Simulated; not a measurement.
Geometry relaxation of ZrS3 (part 1 of 2)

ZrS3 (slab, 16 atoms in the cell), computed with DFT PBE+D3(BJ), scalar-relativistic, plane waves, PAW, no spin polarisation.

The structure derives from a Materials Project entry. The input holds or restrains some coordinates. Forces given for the steps count only the free coordinates. It belongs to a series of runs on one base structure; here: bilayer, upper layer shifted by (0, 0.5).

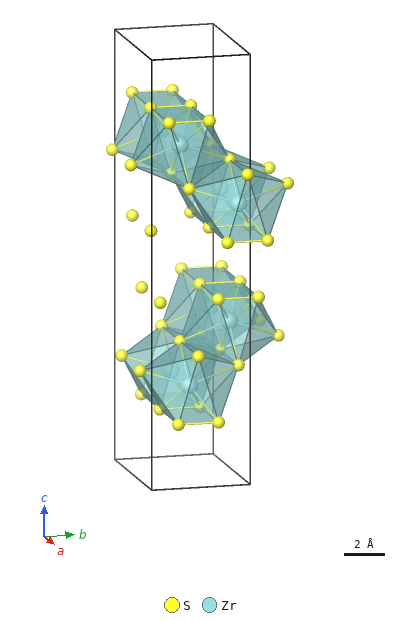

**Figure 1.** The input geometry (polyhedral view of the 2 × 1 repeat of the cell, with the vacuum cut short, seen slightly off an axis; polyhedra are completed across the faces of the cell). An atom can appear more than once, as a periodic image.

Input
```yaml
crystal:
  lattice:
    - [3.6103770282, 0.0, 0.0]
    - [0.0, 5.1008303718, 0.0]
    - [0.0, 0.0, 56.2094205217]
  atoms:
    - { symbol: S, position: [0.25, 0.6326481571, 0.365638979] }
    - { symbol: S, position: [0.25, 0.2235730238, 0.3656776355] }
    - { symbol: Zr, position: [0.75, 0.4283282023, 0.3935687165] }
    - { symbol: S, position: [0.75, 0.9283398493, 0.4094013657] }
    - { symbol: S, position: [0.25, 0.4284088794, 0.4268831032] }
    - { symbol: Zr, position: [0.25, 0.9284205264, 0.4427157524] }
    - { symbol: S, position: [0.75, 0.1331757049, 0.4706068335] }
    - { symbol: S, position: [0.75, 0.7241005716, 0.4706454899] }
    - { symbol: S, position: [0.25, 0.1326481571, 0.5293545101] }
    - { symbol: S, position: [0.25, 0.7235730238, 0.5293931665] }
    - { symbol: Zr, position: [0.75, 0.9283282023, 0.5572842476] }
    - { symbol: S, position: [0.75, 0.4283398493, 0.5731168968] }
    - { symbol: S, position: [0.25, 0.9284088794, 0.5905986343] }
    - { symbol: Zr, position: [0.25, 0.4284205264, 0.6064312835] }
    - { symbol: S, position: [0.75, 0.6331757049, 0.6343223645] }
    - { symbol: S, position: [0.75, 0.2241005716, 0.634361021] }
  periodic: [true, true, false]
basis:
  ecutwfc: 420
kpoints:
  mp_grid: { grid: [8, 6, 1] }
  band_path:
    path:
      - [0, 0, 0]
      - [0.5, 0, 0]
      - [0.5, 0.5, 0]
      - [0, 0.5, 0]
      - [0, 0, 0]
      - [0.5, 0.5, 0]
    npoints: 8
hamiltonian:
  xc: pbe
  dispersion: d3bj
scf:
  occupations: { method: gaussian, width: 0.02 }
output:
  forces: true
  stress: true
  eigenvalues: true
  write_density: true
  write_potential: true
  elf: true
  volumetric_format: npy
relax:
  adjacent_minimum: "off"
  f_tol: 0.01
  max_steps: 50
  constraints: [{ sites: [0, 8], fix: xy }]
```

Hardware: 4 threads of Arm Neoverse V1, 24 GiB of memory available, shared host.

Launched with:
```bash
dft run input.yaml --threads 4 --pin off --max-ram 10240MiB --backend cpu --events-out ev --progress --plain --runs-dir out
```

The program's output
```
Warning: crystal.symmetry: narrowed to the stabiliser of the relax constraints — unitary ops 4 → 2; lowered at sites 0, 7, 8, 15 (the operations that carried what is held of a site onto what its image site leaves free; the constrained walk keeps no symmetry that its constraints do not admit)
Warning: output.stress: scf.convergence.dr2_threshold = 1e-7 eV (the SCF's general default) is looser than the 1.6e-9 eV advised for a printed stress (1e-10 eV for each atom of the cell: 16). What an SCF threshold leaves in a stress goes as its square root, and in the free energy as the threshold itself, and one threshold admits the most on a small cell: of the crystals measured, under no hybrid functional and no lock of the moments, on runs that ended without the residual-converged pass, on stresses that held no estimate of that error, the worst erred by over 100 MPa in a component at 1e-7 eV an atom and by under 5 at 1e-10. Every solve of this run answers to scf.convergence.dr2_threshold, and the tensor of one is reported: a single SCF on the reported geometry and on this run's grids (its basis.xc_grid and basis.ecutrho_ratio typed), with scf.convergence.dr2_threshold at 1.6e-9 eV or tighter, prints it and tightens no other solve. Else set scf.convergence.dr2_threshold to 1.6e-9 eV or tighter. The threshold is an SCF's pass mark: one that does not reach it within its budget of iterations ends unconverged, or closes short of it on a stop that the run arms, and scf.convergence.dr2_threshold's page says what that costs each kind of run
Engine: dft, aarch64-unknown-linux-gnu
Pseudopotentials: kind: paw
Pseudopotential: S, paw, valence charge 6, recommended cutoff 420 eV (normal), S.paw
Pseudopotential: Zr, paw, valence charge 12, recommended cutoff 420 eV (normal), Zr.paw
Functional definition: PBE
  parameter kappa = 0.804
  parameter beta = 0.06672455060314922
  exchange = pbe_x(kappa = kappa, mu = beta*pi^2/3)
  correlation = pbe_c(beta = beta)
Crystal: 16 atoms, lattice volume = 1035.148 Å³
Basis set: ecut = 420 eV, 20155 PW (Γ), exchange–correlation on 50×72×768 points (8 copies of the dense FFT grid, shifted against one another)
Bands: 76, of which v1, the nominal top of the filled ones, is band 60 counted from 1 (59 counted from 0)
Symmetry: 2 space group operations
k-points: 20 of 48 (time reversal used)
Non-local potential: S, projectors of the file, l = 0: 2, l = 1: 2, l = 2: 2
Non-local potential: Zr, projectors of the file, l = 0: 3, l = 1: 2, l = 2: 2, l = 3: 2
PAW form: soft (Blöchl's): semilocal exchange-correlation on the pseudo side does not see the compensation charge
PAW one-centre angular grid: S, 110 points (default); XC on 64 Gauss nodes
PAW one-centre angular grid: Zr, 590 points (default); XC on 64 Gauss nodes
Initial density: superposition of atomic densities (neutral atoms: chi_scale 0, normalization atom), corrected by the library's trained network
Initial wavefunctions: pseudopotential atomic-orbital guess
Functional: x = pbe(κ = 0.804, μ = 0.2195149727645171), c = pbe(β = 0.06672455060314922)
SCF iter   1: F=—  HF=-27584.900162 eV  |F-HF|=—  |Δ(HF+E_count)|=         —  Δρ=2.58e-3  dr2=1.70e-1  ethr=1.77e-3  ⟨swp⟩=10.7  Hψ=8808  notcnv=0  defer=22
preconditioner: auto → Resta (q_TF=auto, 1.905 Å⁻¹)  ε∞=2.6  [insulator: Δε(μ)=0.967 eV  Ē_g=8.460 eV  σ=0.020 eV  W_gap=1.00  n_scr=114 (ndim 8)  ℏωp=10.8 eV  f_vac=0.666  D(μ)=0.00/eV (n_scr^D=0)  ε∞_Penn≈2.6  vacuum switching on, ρ_ref=5.2e-3 e/Å³]
SCF iter   2: F=—  HF=-27584.887318 eV  |F-HF|=—  |Δ(HF+E_count)|=   1.28e-2  Δρ=1.54e-3  dr2=4.45e-2  ethr=1.42e-4  ⟨swp⟩=4.3  Hψ=3578  notcnv=0  defer=208
SCF iter   3: F=—  HF=-27584.884835 eV  |F-HF|=—  |Δ(HF+E_count)|=   2.48e-3  Δρ=8.48e-4  dr2=6.01e-3  ethr=3.71e-5  ⟨swp⟩=2.8  Hψ=2210  notcnv=0  defer=208
SCF iter   4: F=—  HF=-27584.888274 eV  |F-HF|=—  |Δ(HF+E_count)|=   3.44e-3  Δρ=2.64e-4  dr2=1.02e-3  ethr=5.01e-6  ⟨swp⟩=3.1  Hψ=2953  notcnv=0  defer=208
SCF iter   5: F=—  HF=-27584.888226 eV  |F-HF|=—  |Δ(HF+E_count)|=   4.76e-5  Δρ=8.94e-5  dr2=3.09e-4  ethr=8.49e-7  ⟨swp⟩=2.4  Hψ=2507  notcnv=0  defer=208
SCF iter   6: F=—  HF=-27584.888225 eV  |F-HF|=—  |Δ(HF+E_count)|=   1.29e-6  Δρ=4.04e-5  dr2=2.75e-5  ethr=2.58e-7  ⟨swp⟩=3.0  Hψ=2412  notcnv=0  defer=208
SCF iter   7: F=—  HF=-27584.888230 eV  |F-HF|=—  |Δ(HF+E_count)|=   4.52e-6  Δρ=1.49e-5  dr2=3.58e-6  ethr=2.29e-8  ⟨swp⟩=3.0  Hψ=2628  notcnv=0  defer=208
SCF iter   8: F=-27584.888230 eV  HF=-27584.888230 eV  |F-HF|=1.48e-7  |Δ(HF+E_count)|=   4.38e-7  Δρ=5.02e-6  dr2=3.77e-7  ethr=2.08e-9  ⟨swp⟩=27.1  Hψ=18558  notcnv=0
SCF 1 converged in 8 iterations: F = -27584.888230 eV  dr2 = 3.77e-7
  greatest PAW one-centre occupation: 0.995 electrons in one spin orbital (limit 2), on the Zr atom at site 10 (counted from 0), in its partial waves of l = 0
relax step   1: F+E_penalty+E_count = -27584.88823018 eV  Δ(F+E_penalty+E_count) = +0.000e0 eV  max|allowed force component| = 4.284e-2 eV/Å  Δτ_max = 0.0000 Å  (8 SCF iters, dr2 threshold 2.50e-6 eV, accepted)
Initial density: handed on by an earlier stage of this run
Initial wavefunctions: those handed on with the density
iter 1 solved again at ethr=2.85e-4 eV; its pass at ethr=3.10e-3 eV (dr2=3.42e-1 eV) is discarded
SCF iter   1: F=—  HF=-27584.924064 eV  |F-HF|=—  |Δ(HF+E_count)|=         —  Δρ=6.85e-3  dr2=3.45e-1  ethr=2.85e-4  ⟨swp⟩=1.9  Hψ=6900  notcnv=0  defer=198
preconditioner: auto → Resta (q_TF=auto, 1.905 Å⁻¹)  ε∞=2.6  [insulator: Δε(μ)=0.931 eV  Ē_g=8.481 eV  σ=0.020 eV  W_gap=1.00  n_scr=114 (ndim 8)  ℏωp=10.8 eV  f_vac=0.672  D(μ)=0.00/eV (n_scr^D=0)  ε∞_Penn≈2.6  vacuum switching on, ρ_ref=5.2e-3 e/Å³]
SCF iter   2: F=—  HF=-27584.893110 eV  |F-HF|=—  |Δ(HF+E_count)|=   3.10e-2  Δρ=3.33e-3  dr2=1.18e-1  ethr=2.85e-4  ⟨swp⟩=2.7  Hψ=1811  notcnv=0  defer=198
SCF iter   3: F=—  HF=-27584.895425 eV  |F-HF|=—  |Δ(HF+E_count)|=   2.32e-3  Δρ=1.86e-3  dr2=7.87e-2  ethr=9.86e-5  ⟨swp⟩=3.3  Hψ=2619  notcnv=0  defer=214
SCF iter   4: F=—  HF=-27584.890704 eV  |F-HF|=—  |Δ(HF+E_count)|=   4.72e-3  Δρ=3.29e-4  dr2=9.87e-4  ethr=6.56e-5  ⟨swp⟩=2.9  Hψ=1968  notcnv=0  defer=214
SCF iter   5: F=—  HF=-27584.890981 eV  |F-HF|=—  |Δ(HF+E_count)|=   2.77e-4  Δρ=1.31e-4  dr2=7.07e-4  ethr=8.23e-7  ⟨swp⟩=3.2  Hψ=3061  notcnv=0  defer=214
SCF iter   6: F=—  HF=-27584.890898 eV  |F-HF|=—  |Δ(HF+E_count)|=   8.35e-5  Δρ=5.00e-5  dr2=7.40e-5  ethr=5.89e-7  ⟨swp⟩=2.6  Hψ=2011  notcnv=0  defer=214
SCF iter   7: F=—  HF=-27584.890593 eV  |F-HF|=—  |Δ(HF+E_count)|=   3.05e-4  Δρ=2.14e-5  dr2=1.05e-5  ethr=6.16e-8  ⟨swp⟩=3.1  Hψ=2717  notcnv=0  defer=214
SCF iter   8: F=—  HF=-27584.890593 eV  |F-HF|=—  |Δ(HF+E_count)|=   2.46e-7  Δρ=8.46e-6  dr2=1.93e-6  ethr=8.78e-9  ⟨swp⟩=2.9  Hψ=2448  notcnv=0  defer=214
SCF iter   9: F=—  HF=-27584.890593 eV  |F-HF|=—  |Δ(HF+E_count)|=   3.69e-8  Δρ=2.98e-6  dr2=2.18e-7  ethr=1.61e-9  ⟨swp⟩=2.9  Hψ=2548  notcnv=0  defer=214
SCF iter  10: F=-27584.890593 eV  HF=-27584.890593 eV  |F-HF|=1.27e-10  |Δ(HF+E_count)|=  7.35e-10  Δρ=1.26e-6  dr2=2.51e-8  ethr=9.56e-11  ⟨swp⟩=24.3  Hψ=16730  notcnv=0
SCF 2 converged in 10 iterations: F = -27584.890593 eV  dr2 = 2.51e-8
  greatest PAW one-centre occupation: 0.995 electrons in one spin orbital (limit 2), on the Zr atom at site 5 (counted from 0), in its partial waves of l = 0
relax step   2: F+E_penalty+E_count = -27584.89059259 eV  Δ(F+E_penalty+E_count) = -2.362e-3 eV  max|allowed force component| = 1.075e-1 eV/Å  Δτ_max = 0.1510 Å  (10 SCF iters, dr2 threshold 1.15e-7 eV, accepted)
SCF iter   1: F=—  HF=-27584.907026 eV  |F-HF|=—  |Δ(HF+E_count)|=         —  Δρ=2.74e-3  dr2=5.38e-2  ethr=4.54e-4  ⟨swp⟩=5.1  Hψ=3774  notcnv=0  defer=212
preconditioner: auto → Resta (q_TF=auto, 1.905 Å⁻¹)  ε∞=2.6  [insulator: Δε(μ)=0.940 eV  Ē_g=8.490 eV  σ=0.020 eV  W_gap=1.00  n_scr=114 (ndim 8)  ℏωp=10.8 eV  f_vac=0.670  D(μ)=0.00/eV (n_scr^D=0)  ε∞_Penn≈2.6  vacuum switching on, ρ_ref=5.2e-3 e/Å³]
SCF iter   2: F=—  HF=-27584.900752 eV  |F-HF|=—  |Δ(HF+E_count)|=   6.27e-3  Δρ=1.33e-3  dr2=1.80e-2  ethr=4.48e-5  ⟨swp⟩=3.3  Hψ=2854  notcnv=0  defer=212
SCF iter   3: F=—  HF=-27584.900999 eV  |F-HF|=—  |Δ(HF+E_count)|=   2.47e-4  Δρ=7.49e-4  dr2=1.40e-2  ethr=1.50e-5  ⟨swp⟩=3.0  Hψ=2497  notcnv=0  defer=212
SCF iter   4: F=—  HF=-27584.900041 eV  |F-HF|=—  |Δ(HF+E_count)|=   9.58e-4  Δρ=1.19e-4  dr2=2.80e-4  ethr=1.16e-5  ⟨swp⟩=3.1  Hψ=2339  notcnv=0  defer=212
SCF iter   5: F=—  HF=-27584.899824 eV  |F-HF|=—  |Δ(HF+E_count)|=   2.17e-4  Δρ=6.58e-5  dr2=1.51e-4  ethr=2.33e-7  ⟨swp⟩=3.0  Hψ=2950  notcnv=0  defer=212
SCF iter   6: F=—  HF=-27584.899808 eV  |F-HF|=—  |Δ(HF+E_count)|=   1.64e-5  Δρ=2.45e-5  dr2=4.37e-6  ethr=1.26e-7  ⟨swp⟩=2.5  Hψ=2037  notcnv=0  defer=212
SCF iter   7: F=—  HF=-27584.899810 eV  |F-HF|=—  |Δ(HF+E_count)|=   2.56e-6  Δρ=6.44e-6  dr2=7.73e-7  ethr=6.02e-10  ⟨swp⟩=26.5  Hψ=19374  notcnv=0
iter 8 did not close the SCF: its close was put off until two iterations running show no level that it waits for move by more than its bar (scf_convergence_deferred on its scf_iter line)
SCF iter   8: F=-27584.899810 eV  HF=-27584.899810 eV  |F-HF|=3.64e-8  |Δ(HF+E_count)|=   5.25e-8  Δρ=2.45e-6  dr2=1.01e-7  ethr=6.02e-10  ⟨swp⟩=12.8  Hψ=12554  notcnv=0
SCF iter   9: F=-27584.899810 eV  HF=-27584.899810 eV  |F-HF|=7.71e-10  |Δ(HF+E_count)|=   8.46e-9  Δρ=1.07e-6  dr2=2.15e-8  ethr=8.38e-11  ⟨swp⟩=8.9  Hψ=11558  notcnv=0
SCF 3 converged in 9 iterations: F = -27584.899810 eV  dr2 = 2.15e-8
relax step   3: F+E_penalty+E_count = -27584.89981044 eV  Δ(F+E_penalty+E_count) = -9.218e-3 eV  max|allowed force component| = 3.392e-2 eV/Å  Δτ_max = 0.0724 Å  (9 SCF iters, dr2 threshold 7.22e-7 eV, accepted)
SCF iter   1: F=—  HF=-27584.900911 eV  |F-HF|=—  |Δ(HF+E_count)|=         —  Δρ=4.86e-4  dr2=1.71e-3  ethr=1.40e-5  ⟨swp⟩=3.8  Hψ=3550  notcnv=0  defer=212
preconditioner: auto → Resta (q_TF=auto, 1.905 Å⁻¹)  ε∞=2.6  [insulator: Δε(μ)=0.946 eV  Ē_g=8.485 eV  σ=0.020 eV  W_gap=1.00  n_scr=114 (ndim 8)  ℏωp=10.8 eV  f_vac=0.670  D(μ)=0.00/eV (n_scr^D=0)  ε∞_Penn≈2.6  vacuum switching on, ρ_ref=5.2e-3 e/Å³]
SCF iter   2: F=—  HF=-27584.900738 eV  |F-HF|=—  |Δ(HF+E_count)|=   1.73e-4  Δρ=2.33e-4  dr2=6.00e-4  ethr=1.42e-6  ⟨swp⟩=2.8  Hψ=2832  notcnv=0  defer=212
SCF iter   3: F=—  HF=-27584.900736 eV  |F-HF|=—  |Δ(HF+E_count)|=   1.67e-6  Δρ=1.39e-4  dr2=4.33e-4  ethr=5.00e-7  ⟨swp⟩=2.5  Hψ=2383  notcnv=0  defer=212
SCF iter   4: F=—  HF=-27584.900707 eV  |F-HF|=—  |Δ(HF+E_count)|=   2.92e-5  Δρ=2.00e-5  dr2=7.45e-6  ethr=3.61e-7  ⟨swp⟩=2.6  Hψ=1950  notcnv=0  defer=212
SCF iter   5: F=—  HF=-27584.900410 eV  |F-HF|=—  |Δ(HF+E_count)|=   2.97e-4  Δρ=1.19e-5  dr2=4.64e-6  ethr=6.20e-9  ⟨swp⟩=3.0  Hψ=3013  notcnv=0  defer=212
SCF iter   6: F=—  HF=-27584.900409 eV  |F-HF|=—  |Δ(HF+E_count)|=   5.04e-7  Δρ=4.54e-6  dr2=1.87e-7  ethr=3.86e-9  ⟨swp⟩=2.4  Hψ=1904  notcnv=0  defer=212
SCF iter   7: F=-27584.900409 eV  HF=-27584.900409 eV  |F-HF|=4.63e-9  |Δ(HF+E_count)|=   7.47e-8  Δρ=9.46e-7  dr2=1.53e-8  ethr=9.55e-11  ⟨swp⟩=21.9  Hψ=16658  notcnv=0
SCF 4 converged in 7 iterations: F = -27584.900409 eV  dr2 = 1.53e-8
relax step   4: F+E_penalty+E_count = -27584.90040949 eV  Δ(F+E_penalty+E_count) = -5.990e-4 eV  max|allowed force component| = 1.681e-2 eV/Å  Δτ_max = 0.0126 Å  (7 SCF iters, dr2 threshold 1.15e-7 eV, accepted)
SCF iter   1: F=—  HF=-27584.900855 eV  |F-HF|=—  |Δ(HF+E_count)|=         —  Δρ=1.61e-4  dr2=2.55e-4  ethr=1.46e-6  ⟨swp⟩=3.0  Hψ=3553  notcnv=0  defer=212
preconditioner: auto → Resta (q_TF=auto, 1.905 Å⁻¹)  ε∞=2.6  [insulator: Δε(μ)=0.944 eV  Ē_g=8.486 eV  σ=0.020 eV  W_gap=1.00  n_scr=114 (ndim 8)  ℏωp=10.8 eV  f_vac=0.671  D(μ)=0.00/eV (n_scr^D=0)  ε∞_Penn≈2.6  vacuum switching on, ρ_ref=5.2e-3 e/Å³]
SCF iter   2: F=—  HF=-27584.900822 eV  |F-HF|=—  |Δ(HF+E_count)|=   3.36e-5  Δρ=7.91e-5  dr2=7.79e-5  ethr=2.12e-7  ⟨swp⟩=3.2  Hψ=3001  notcnv=0  defer=212
SCF iter   3: F=—  HF=-27584.900515 eV  |F-HF|=—  |Δ(HF+E_count)|=   3.07e-4  Δρ=4.85e-5  dr2=3.95e-5  ethr=6.49e-8  ⟨swp⟩=2.5  Hψ=2155  notcnv=0  defer=212
SCF iter   4: F=—  HF=-27584.900512 eV  |F-HF|=—  |Δ(HF+E_count)|=   2.32e-6  Δρ=9.35e-6  dr2=4.04e-6  ethr=3.29e-8  ⟨swp⟩=2.6  Hψ=2065  notcnv=0  defer=212
SCF iter   5: F=—  HF=-27584.900512 eV  |F-HF|=—  |Δ(HF+E_count)|=   1.37e-7  Δρ=5.72e-6  dr2=3.64e-7  ethr=3.37e-9  ⟨swp⟩=3.0  Hψ=2629  notcnv=0  defer=212
SCF iter   6: F=-27584.900512 eV  HF=-27584.900512 eV  |F-HF|=8.68e-9  |Δ(HF+E_count)|=   1.65e-8  Δρ=1.90e-6  dr2=3.75e-8  ethr=8.33e-11  ⟨swp⟩=20.2  Hψ=16079  notcnv=0
SCF 5 converged in 6 iterations: F = -27584.900512 eV  dr2 = 3.75e-8
relax step   5: F+E_penalty+E_count = -27584.90051222 eV  Δ(F+E_penalty+E_count) = -1.027e-4 eV  max|allowed force component| = 5.680e-3 eV/Å  Δτ_max = 0.0047 Å  (6 SCF iters, accepted)
```

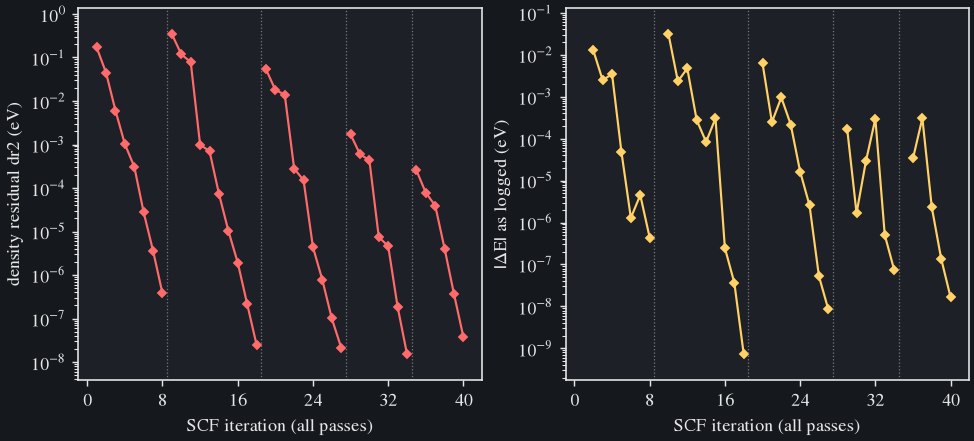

**Figure 2.** Convergence of the self-consistent field: density residual dr2 and size of the energy change against the SCF iteration. The dotted lines part the SCF passes of the relaxation: geometry steps, rejected trials and re-solves on a re-selected basis. The 5 passes take 6 to 10 iterations each, 40 in all.

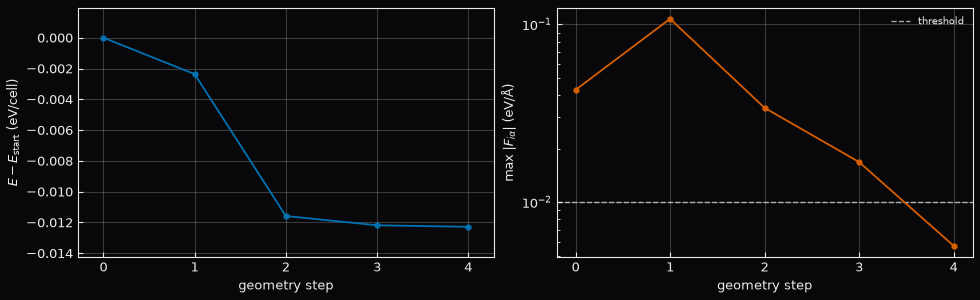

**Figure 3.** Progress of the restrained relaxation, step by step (the first geometry is step 0 here and step 1 in the log).

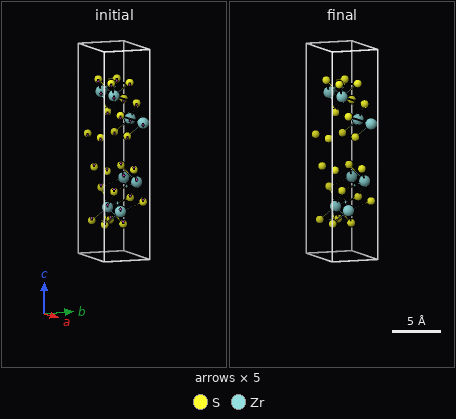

**Figure 4.** Before (left) and after (right) the restrained relaxation, at one scale (ball-and-stick view of the 2 × 1 repeat of the cell, with the vacuum cut short, seen slightly off an axis). The pink arrows give the displacements, magnified 5 times. Over 4 geometry steps the energy falls by 12.3 meV per cell of the calculation. Largest force component: 0.043 eV/Å at the start, 0.0057 eV/Å at the end. The largest moves, 0.10 Å, are those of 12 atoms (S1, S2, Zr3, S4 and others). By element the largest moves are S 0.10 Å, Zr 0.10 Å. The cell stays as it was. (Atoms are counted from 1 in the order of the input.)

```
NSCF: frozen V_eff on 41 k-points
SCF converged after 6 iterations
Free energy (F): -27584.900512 eV
Harris-Foulkes:  -27584.900512 eV  (|F-HF|=8.68e-9)
Internal energy: -27584.900512 eV  (E = F + TS)
E sigma→0 (E₀):  -27584.900512 eV
Fermi energy:    -5.364303 eV
--- Per-component energies (eV) ---
  E_band       = -2204.691330
  E_kinetic    = 2622.305110
  E_local      = -593351.757260  (includes V_loc(G=0)·N_el)
  E_nonlocal   = 655.863567
  E_hartree    = 295034.153705
  E_xc         = -1818.894815
  E_vxc        = -1821.976705  (∫ρ·V_xc dr)
  E_paw        = -19017.057977  (= ΣΔE_a)
  E_vpaw       = -377.424696  (= ΣTr[D̂ρ^β])
  E_aug_tail   = 0.000114  (compensation charges beyond the density's cutoff)
  E_ewald      = 288295.754009
  E_disp       = -5.266966  (pairwise vdW)
  E_smearing   = -0.000000  (= −TS)
  E_closure    = 0.000000  (closes the sum)
  Σ components = -27584.900512   (vs F -27584.900512, Δ=0.00e0)
--- Forces (eV/Å), atoms counted from 1 ---
  atom   1  S      0.00000000     0.00139081    -0.00065498
  atom   2  S      0.00000000    -0.00109418    -0.00099313
  atom   3  Zr     0.00000000    -0.00007341     0.00242263
  atom   4  S      0.00000000     0.00012954     0.00073048
  atom   5  S      0.00000000    -0.00020176     0.00126792
  atom   6  Zr     0.00000000    -0.00000442    -0.00567999
  atom   7  S      0.00000000     0.00257729     0.00274719
  atom   8  S      0.00000000    -0.00260979     0.00226485
  atom   9  S      0.00000000     0.00257914    -0.00225154
  atom  10  S      0.00000000    -0.00259158    -0.00274975
  atom  11  Zr     0.00000000     0.00001575     0.00565904
  atom  12  S      0.00000000     0.00012709    -0.00125839
  atom  13  S      0.00000000    -0.00021281    -0.00071985
  atom  14  Zr     0.00000000     0.00011504    -0.00244679
  atom  15  S      0.00000000     0.00104198     0.00099804
  atom  16  S      0.00000000    -0.00113500     0.00066385
  max |Σ_I F_I| component: 5.37e-5 eV/Å
```

The PBE+D3(BJ) relaxation behind this (16 atoms in its input) took 6.9 min of wall time on 4 threads of Arm Neoverse V1. The machine was shared, and the program was a development build.
